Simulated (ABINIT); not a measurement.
# Al: Eliashberg function

Aluminum (Al), cubic, space group Fm3̄m (No. 225), with a = 4.015 Å. Computed with PBEsol in ABINIT: phonons by linear response on 4 × 4 × 4 wavevectors, at the computed lattice constants.

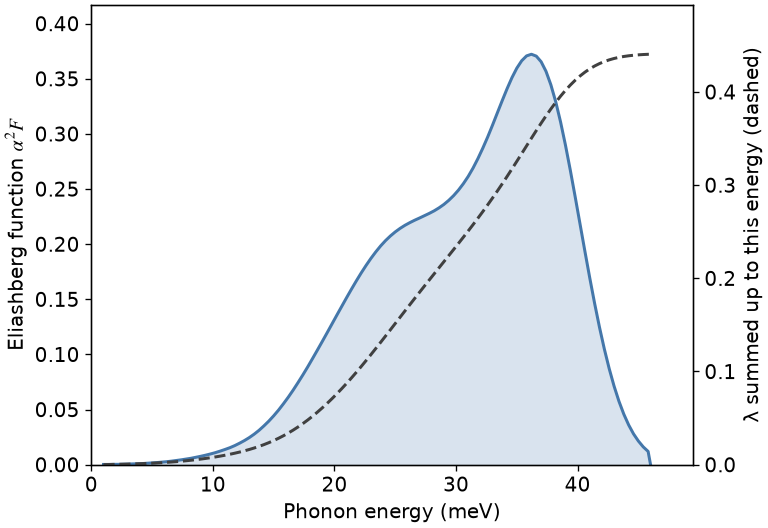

α²F counts the phonons at each energy, weighted by how strongly they scatter electrons at the Fermi level; λ is twice the integral of α²F(ω)/ω. The dashed line ends at λ = 0.42. Phonons under 29.1 meV supply half of it. The logarithmic mean of the phonon energies, weighted by the coupling, is 27.0 meV.

Wall times in the study that this comes from, which may hold more runs than are used here (ABINIT, PBEsol, Al, 1 atom, cutoff 16 Ha), all on 2 MPI ranks of AMD EPYC 7R13 (Zen 3), shared host:

| run | k-mesh | q-mesh | wall time |
| --- | --- | --- | --- |
| single point | 12×12×12 | – | 2.9 s |
| phonons by linear response | 12×12×12 | 4×4×4 | 3.9 min |
| electron-phonon coupling | 24×24×24 | 4×4×4 | 80 s |

Each time is that of one step. Some steps read the files of earlier runs, which need not all be listed here.
